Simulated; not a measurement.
# How the atoms of Be₂C vibrate

Be₂C (space group Fm3̄m, No. 225), a = 4.328 Å. The arrows show how the atoms move in two of the vibrations at the zone centre; half a period later all arrows turn round. Modes computed with PBE by linear response on a 4 × 4 × 4 mesh of wavevectors (a plane-wave cutoff of 420 eV and 12 × 12 × 12 k-points), at the computed lattice constants.

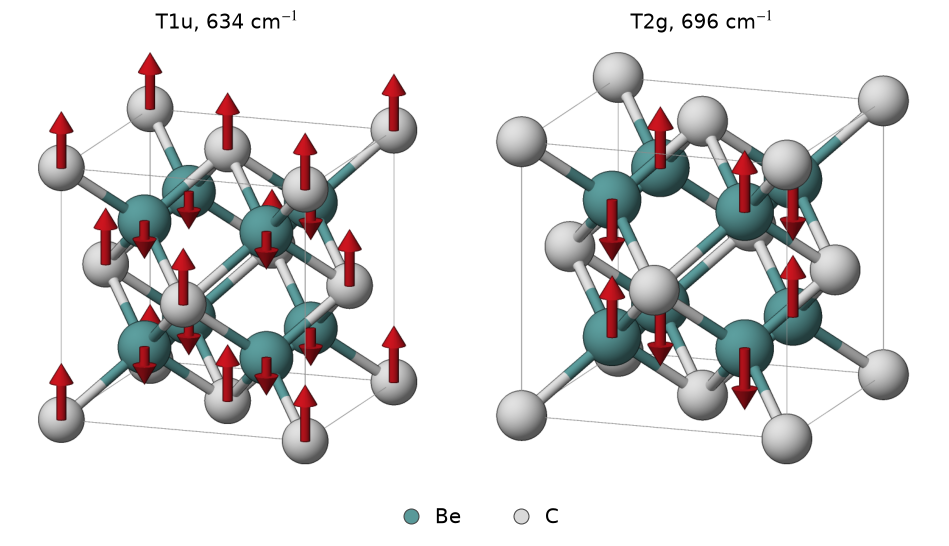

The T1u mode at 634 cm⁻¹ is threefold, so the motion can also point elsewhere; in it C has 60 % of the kinetic energy. It absorbs infrared light. The T2g mode at 696 cm⁻¹ is threefold, so the motion can also point elsewhere; in it only Be atoms move. It absorbs no infrared light. The electric field that a polar vibration sets up near the zone centre splits off a longitudinal mode at a higher frequency, which isn't drawn here.

The run (DFPT phonons, PBE, Be2C, 3 atoms, k-mesh 12×12×12, cutoff 420 eV, q-mesh 4×4×4) took 61 s on 4 threads of Arm Neoverse V1, shared host.
